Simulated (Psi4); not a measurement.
# A workflow on NH (imidogen)

Aim: a structure relaxation (UHF-3c/MINIX), then vibrational wavenumbers, then the energy (UCCSD(T)/cc-pVTZ) of NH (imidogen). 

The calculation is run with Psi4 1.11.

**Experimental background.**

Huber and Herzberg, Constants of Diatomic Molecules quotes, for the gas: bond length 1.03621 Å; harmonic wavenumber 3282.27 cm⁻¹.

How close the calculation comes is told below.

**1. The molecule**

NH: 2 atoms, total charge 0, spin state triplet. SMILES: `[NH]`. The bond length is the measured one. The run starts from this shape.

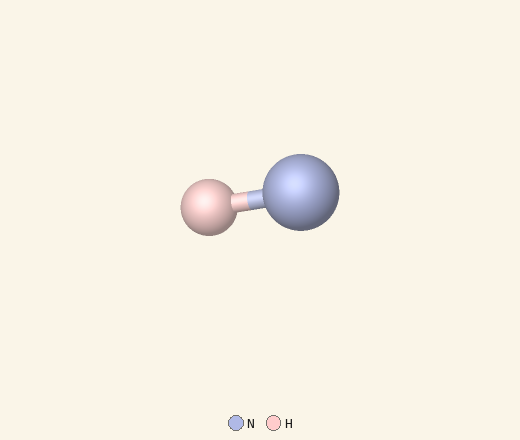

The structure, seen from a chosen angle (nitrogen light blue, hydrogen pink).

**2. A geometry optimisation at UHF-3c/MINIX (density fitting) (run 1)**

Contents of input.dat:

```
memory 1600 mb

molecule m {
  0 3
  N      0.000000     0.000000     0.000000
  H      0.000000     0.000000     1.036210
}

set {
  reference    uks
  geom_maxiter 60
}

optimize("hf-3c")
```

Run with:

```bash
$ psi4 -i input.dat -o output.dat -n 1
```

output.dat:

```text
[...]
  Running in c2v symmetry.
[...]
  Nuclear repulsion =    3.574797072687969
[...]
  Multiplicity = 3
[...]
  Nalpha       = 5
  Nbeta        = 3
[...]
    Number of basis functions: 6
[...]
   @DF-UKS iter   1:   -54.58700092026170   -1.02478e+00   2.47359e-02 DIIS/ADIIS
[...]
   @DF-UKS iter   6:   -54.59848397276613   -4.97380e-14   3.30520e-09 DIIS
[...]
   @S^2 Observed:                2.011444302E+00
[...]
    Orbital Energies [Eh]
    ---------------------
    Alpha Occupied:
       1A1   -15.392854     2A1    -1.124300     3A1    -0.523974
       1B2    -0.499114     1B1    -0.499114
    Alpha Virtual:
       4A1     0.582659
    Beta Occupied:
       1A1   -15.328315     2A1    -0.871305     3A1    -0.444279
    Beta Virtual:
[...]
  @DF-UKS Final Energy:   -54.59848397276613
   => Energetics <=
    Nuclear Repulsion Energy =              3.4710520177547388
    One-Electron Energy =                 -81.4548359633795940
    Two-Electron Energy =                  23.3857898728208227
    Total Energy =                        -54.5984839727661324
  UHF NO Occupations:
  HONO-2 :    3 A1 1.9942614
  HONO-1 :    1 B2 1.0000000
[...]
 Multipole Moments:
 ------------------------------------------------------------------------------------
     Multipole            Electronic (a.u.)      Nuclear  (a.u.)        Total (a.u.)
 ------------------------------------------------------------------------------------
 L = 1.  Multiply by 2.5417464519 to convert [e a0] to [Debye]
 Dipole X            :          0.0000000            0.0000000            0.0000000
 Dipole Y            :          0.0000000            0.0000000            0.0000000
 Dipole Z            :         -0.3474487            0.9334879            0.5860392
 Magnitude           :                                                    0.5860392
[...]
  -Total Gradient:
     Atom            X                  Y                   Z
    ------   -----------------  -----------------  -----------------
       1       -0.000000000000    -0.000000000000    -0.000036643509
       2        0.000000000000     0.000000000000     0.000036643508
[...]
    Final optimized geometry and variables:
    Molecular point group: c2v
    Full point group: C_inf_v
    Geometry (in Angstrom), charge = 0, multiplicity = 3:
    N            0.000000000000     0.000000000000    -0.071650048360
    H            0.000000000000     0.000000000000     0.995530868475
    Psi4 run time: 0:00:03.13
[...]
```

The script printed:

```text
Optimizer: Optimization complete!
```

Wall time 4.8 s (1 thread of Intel Xeon Platinum 8488C (Sapphire Rapids), shared host); peak memory 0.21 GiB.

The path in brief:

```
step  energy from the first frame kept (eV)  largest force (eV/Å)
   0                                 0.0000                1.5061
   1                                -0.0218                0.2600
   2                                -0.0226                0.0224
   3                                -0.0226                0.0019
```

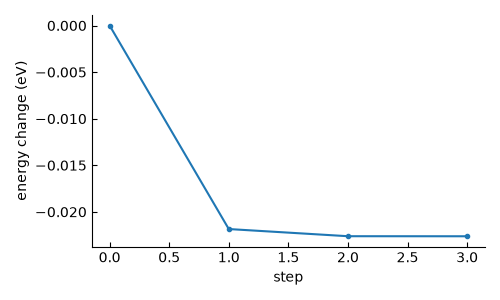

Energy along the run.

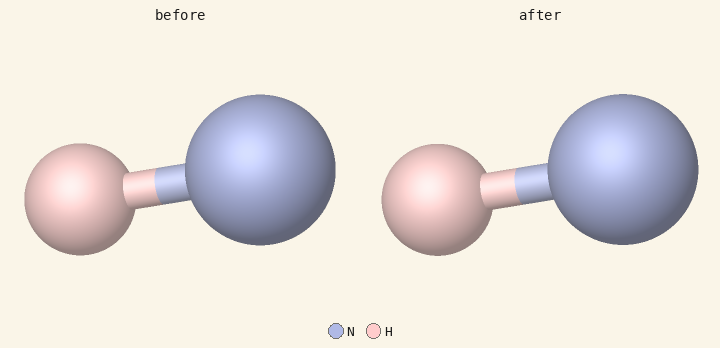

Before and after, at one scale.

After the run. Bond lengths: N1–H2 1.067 Å.

**3. The harmonic vibrations at UHF-3c/MINIX (density fitting) (run 2)**

Contents of job.dat:

```
memory 1600 mb

molecule m {
  0 3
  N
  H 1 R2

  R2 = 1.067181
}

set {
  reference uks
  t 600.0
  rotational_symmetry_number 1
}

frequency('hf-3c')
```

Run with:

```bash
$ psi4 -n 1 job.dat job.out
```

job.out:

```text
[...]
  Running in c2v symmetry.
[...]
  Nuclear repulsion =    3.471051747257495
[...]
  Multiplicity = 3
[...]
  Nalpha       = 5
  Nbeta        = 3
[...]
    Number of basis functions: 6
[...]
   @DF-UKS iter   1:   -54.58742719062015   -1.04953e+00   2.45695e-02 ADIIS/DIIS
[...]
  -Total Gradient:
     Atom            X                  Y                   Z
    ------   -----------------  -----------------  -----------------
       1        0.000000000000     0.000000000000    -0.000036715869
       2        0.000000000000    -0.000000000000     0.000036715869
[...]
   @DF-UKS iter   8:   -54.59848397277395   -3.73745e-12   4.59373e-09 DIIS
[...]
   @S^2 Observed:                2.011444306E+00
[...]
    Orbital Energies [Eh]
    ---------------------
    Alpha Occupied:
       1A1   -15.392854     2A1    -1.124300     3A1    -0.523974
       1B1    -0.499114     1B2    -0.499114
    Alpha Virtual:
       4A1     0.582659
    Beta Occupied:
       1A1   -15.328315     2A1    -0.871305     3A1    -0.444279
    Beta Virtual:
[...]
  @DF-UKS Final Energy:   -54.59848397277395
   => Energetics <=
    Nuclear Repulsion Energy =              3.4710517472574951
    One-Electron Energy =                 -81.4548355573450920
    Two-Electron Energy =                  23.3857897362746208
    Total Energy =                        -54.5984839727739484
  UHF NO Occupations:
  HONO-2 :    3 A1 1.9942614
  HONO-1 :    1 B2 1.0000000
[...]
 Multipole Moments:
 ------------------------------------------------------------------------------------
     Multipole            Electronic (a.u.)      Nuclear  (a.u.)        Total (a.u.)
 ------------------------------------------------------------------------------------
 L = 1.  Multiply by 2.5417464519 to convert [e a0] to [Debye]
 Dipole X            :          0.0000000            0.0000000            0.0000000
 Dipole Y            :          0.0000000            0.0000000            0.0000000
 Dipole Z            :         -0.3474487            0.9334880            0.5860392
 Magnitude           :                                                    0.5860392
[...]
  ==> Harmonic Vibrational Analysis <==
[...]
  Freq [cm^-1]                3591.3598
[...]
  Total E_0, Enthalpy at 0 [K]                                                          -54.59030225 [Eh]
[...]
  Total H, Enthalpy at  600.00 [K]                                                      -54.58364897 [Eh]
[...]
  Total G, Gibbs energy at  600.00 [K]                                                  -54.62975960 [Eh]
[...]
```

It took 3.9 s on 1 thread of Intel Xeon Platinum 8488C (Sapphire Rapids), shared host; peak memory 0.21 GiB.

**4. The energy at UCCSD(T)/cc-pVTZ (run 3)**

Contents of calc.py:

```python
import psi4

psi4.set_memory('1600 MB')
psi4.set_num_threads(1)
psi4.core.set_output_file('hn.out', False)

mol = psi4.geometry("""
0 3
N
H 1 1.067181
""")

options = {'basis': 'cc-pVTZ', 'reference': 'uhf', 'scf_type': 'pk', 'freeze_core': True}
psi4.set_options(options)

result = psi4.energy('ccsd(t)')
print('E =', round(result, 9))
```

Run with:

```bash
$ python calc.py
```

hn.out:

```text
[...]
  Running in c2v symmetry.
[...]
  Nuclear repulsion =    3.471051747257495
[...]
  Multiplicity = 3
[...]
  Nalpha       = 5
  Nbeta        = 3
[...]
    Number of basis functions: 44
[...]
   @UHF iter   1:   -54.96016177296205   -9.02097e-01   6.71788e-03 ADIIS/DIIS
[...]
   @UHF iter  12:   -54.97988266068506   -2.20268e-13   3.47649e-09 DIIS
[...]
   @S^2 Observed:                2.016550633E+00
[...]
    Orbital Energies [Eh]
    ---------------------
    Alpha Occupied:
       1A1   -15.637897     2A1    -1.163277     3A1    -0.577017
       1B2    -0.543767     1B1    -0.543767
    Alpha Virtual:
       4A1     0.145295     5A1     0.505594     2B1     0.593934
       2B2     0.593934     6A1     0.622155     7A1     0.766648
       3B1     0.833329     3B2     0.833329     1A2     1.197411
       8A1     1.197411     9A1     1.396201     4B1     1.545363
       4B2     1.545363    10A1     1.824880    11A1     2.551695
       5B1     3.160864     5B2     3.160864    12A1     3.363247
       2A2     3.363247     6B1     3.609419     6B2     3.609419
[...]
  @UHF Final Energy:   -54.97988266068506
   => Energetics <=
    Nuclear Repulsion Energy =              3.4710517472574951
    One-Electron Energy =                 -81.4490917707873336
    Two-Electron Energy =                  22.9981573628447791
    Total Energy =                        -54.9798826606850639
  UHF NO Occupations:
  HONO-2 :    3 A1 1.9935547
  HONO-1 :    1 B2 1.0000000
[...]
 Multipole Moments:
 ------------------------------------------------------------------------------------
     Multipole            Electronic (a.u.)      Nuclear  (a.u.)        Total (a.u.)
 ------------------------------------------------------------------------------------
 L = 1.  Multiply by 2.5417464519 to convert [e a0] to [Debye]
 Dipole X            :          0.0000000            0.0000000            0.0000000
 Dipole Y            :          0.0000000            0.0000000            0.0000000
 Dipole Z            :         -0.2926930            0.9334880            0.6407950
 Magnitude           :                                                    0.6407950
[...]
      * MP2 total energy                      =  -55.117090767229676
[...]
      * CCSD total energy                     =  -55.136320628423718
[...]
      * CCSD(T) total energy                     =  -55.140189149049156
```

The script printed:

```text
E = -55.140189149
```

Run time: 5.1 s. Hardware: 1 thread of Intel Xeon Platinum 8488C (Sapphire Rapids), shared host; peak memory 0.22 GiB.

**5. Outcome**

| quantity | value |
| --- | --- |
| run 1, UHF-3c/MINIX: total energy at the end | -54.59848 Eh |
| run 1, UHF-3c/MINIX: dipole moment | 1.49 D |
| run 1, UHF-3c/MINIX: HOMO energy (highest over α and β) | -12.09 eV |
| run 1, UHF-3c/MINIX: LUMO energy (lowest over α and β) | 7.61 eV |
| run 1, UHF-3c/MINIX: bond length | 1.067 Å |
| run 1, UHF-3c/MINIX: ⟨S²⟩ | 2.011 |
| run 2, UHF-3c/MINIX: harmonic wavenumber | 3591 cm⁻¹ |
| run 2, UHF-3c/MINIX: zero-point energy | 21.5 kJ/mol |
| run 2, UHF-3c/MINIX: ideal-gas entropy at 600 K (symmetry number 1 as used) | 48.2 cal/(mol K) |
| run 3, UCCSD(T)/cc-pVTZ: total energy | -55.14019 Eh |
| run 3, UCCSD(T)/cc-pVTZ: HOMO energy (Hartree–Fock orbitals) (highest over α and β) | -13.68 eV |
| run 3, UCCSD(T)/cc-pVTZ: LUMO energy (Hartree–Fock orbitals) (lowest over α and β) | 3.68 eV |
| run 3, UCCSD(T)/cc-pVTZ: correlation energy (1 core orbital frozen) | -160.3 mEh |
| run 3, UCCSD(T)/cc-pVTZ: (T) correction | -3.87 mEh |
| run 3, UCCSD(T)/cc-pVTZ: ⟨S²⟩ of the reference determinant | 2.017 |
| run 3, UCCSD(T)/cc-pVTZ: T1 diagnostic | 0.014 |

In words: The optimisation (run 1, UHF-3c/MINIX) took 4 steps and changed the energy by -0.023 eV. The one mode (run 2, UHF-3c/MINIX) is real, so the shape is a minimum at this level. At UHF-3c/MINIX: Experiment gives 3282 cm⁻¹ for the harmonic wavenumber (Huber and Herzberg, Constants of Diatomic Molecules), so the computed value is 309 cm⁻¹ (9 %) too high. The triples (run 3, UCCSD(T)/cc-pVTZ) make up 2.4 % of the correlation energy.
